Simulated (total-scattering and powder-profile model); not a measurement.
# When intensities mislead: texture in SiO₂

SiO₂ in the tetragonal space group P4/nbm; a = 11.781 Å and c = 4.371 Å (computed by DFT). The lines were simulated for Cu Kα₁ radiation, once for crystallites that point in all directions alike and once for a sample with a preferred orientation. Lines that stand closer than their width are drawn as one, and each pattern is scaled to its own strongest.

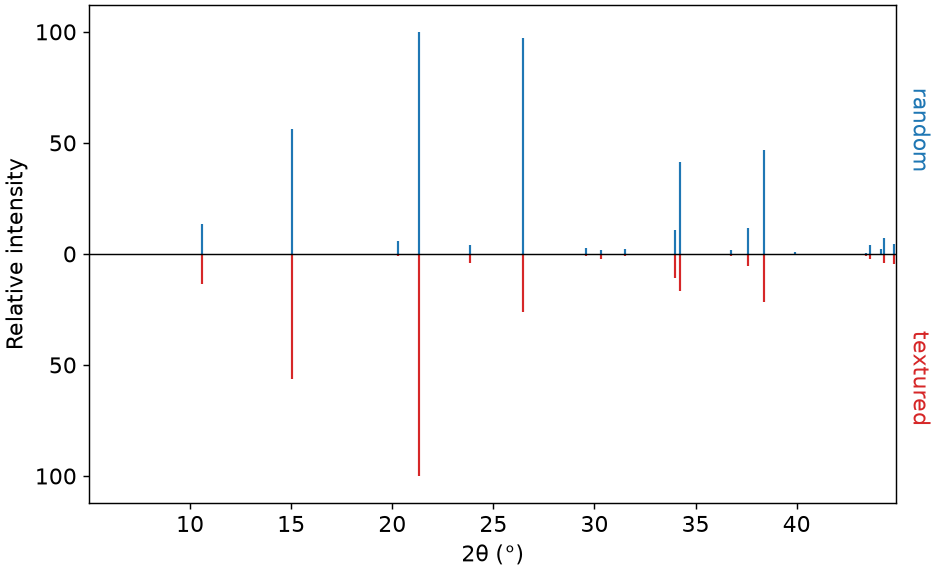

The clearest sign is the peak at 26.5°, (211): 97 % of the strongest in the random powder, 26 % in the textured one. The texture follows the March–Dollase function with parameter 1.5, over 1: crystallites lie mostly with (001) planes standing on the sample's surface, as needles do, and reflections of planes near to (001) lose. SiO₂ normally takes another structure (P3₁21).
